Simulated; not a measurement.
What is the Fermi surface of a single layer of CrP₂S₇ (space group of the slab cell C2)?

Input

```yaml
crystal:
  lattice:
    - [4.288023, -4.741434, 0.0]
    - [4.288023, 4.741434, 0.0]
    - [0.0, 0.0, 16.51995782]
  atoms:
    - { symbol: Cr, position: [0.4109848, 0.5890152, 0.5], spin: 3.0 }
    - { symbol: P, position: [0.24320455, 0.13340295, 0.46992194] }
    - { symbol: P, position: [0.86659705, 0.75679545, 0.53007806] }
    - { symbol: S, position: [0.40924037, 0.26026978, 0.56674472] }
    - { symbol: S, position: [0.11362057, 0.64389497, 0.58590888] }
    - { symbol: S, position: [0.2478402, 0.3855336, 0.39346347] }
    - { symbol: S, position: [0.9196498, 0.0803502, 0.5] }
    - { symbol: S, position: [0.6144664, 0.7521598, 0.60653653] }
    - { symbol: S, position: [0.35610503, 0.88637943, 0.41409112] }
    - { symbol: S, position: [0.73973022, 0.59075963, 0.43325528] }
basis:
  ecutwfc: 420
kpoints:
  mp_grid: { grid: [10, 10, 1] }
hamiltonian:
  xc: pbe
scf:
  occupations: { method: gaussian, width: 0.05 }
output:
  forces: true
  eigenvalues: true
  eigenstates:
    nscf_kmesh: { grid: [30, 30, 1] }
    top_band: c6
    de_dk: true
    localisation: true
  populations: true
checkpoint:
  write: ck
  compress: false
  write_wavefunctions: false
  write_every: 100000
magnetization:
  spin_polarized: true
```

Command:

```sh
dft run input.yaml --threads 4 --pin off --max-ram 9216MiB --backend cpu --events-out ev --progress --plain --runs-dir out
```

The calculation used DFT PBE, scalar-relativistic, plane waves, PAW; levels and slopes on a dense k mesh at the converged density. Collinear spin polarisation. Mesh 30×30×1, interpolated with the band slopes. Cell and positions as given, without relaxation. The cell comes from a database of computed structures, not from a measurement.

Two bands cross the Fermi level; this is a semimetal: only small electron and hole pockets. The density of states at the Fermi level is 2.7 states/eV per primitive cell.

Spin-up band 34: two hole pockets on the Γ–Y line, no more than about three mesh steps wide (each 0.43 % of the zone), only 10 meV deep; mean Fermi speed 0.62 × 10⁵ m/s; weight S (61 %) and Cr (35 %).
Spin-up band 35: one electron pocket centred at Y, no more than about three mesh steps wide (0.87 % of the zone), only 10 meV deep; mean Fermi speed 0.46 × 10⁵ m/s; weight S (52 %) and Cr (46 %).
Weights are shares of the states' density in the atoms' Voronoi cells.
The shape of the surface of all these bands changes its kind within 0.03 eV of this level, so small parts may appear, vanish, join or separate.

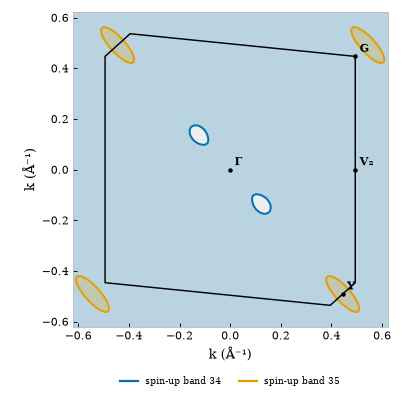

Contours mark where each band crosses the level; filled states are shaded.

Without a Hubbard term a metal in such a compound can be an artefact; the real solid may be a magnetic insulator. Semilocal functionals overstate band overlaps, so a small overlap like this can be a small gap in truth. The run ends with a net moment of 2.0 μB a cell, the order reached from its starting moments, not necessarily the lowest. Spin-up band 34 and spin-up band 35 end within 0.03 eV of the Fermi level, so pockets and density of states there aren't settled. Necks and pockets thinner than about two mesh steps aren't resolved, so separate pockets may in truth be joined.

Time for the whole run: 14 min on 4 threads of Arm Neoverse N1, with other jobs on the host, peak memory 5.3 GiB.
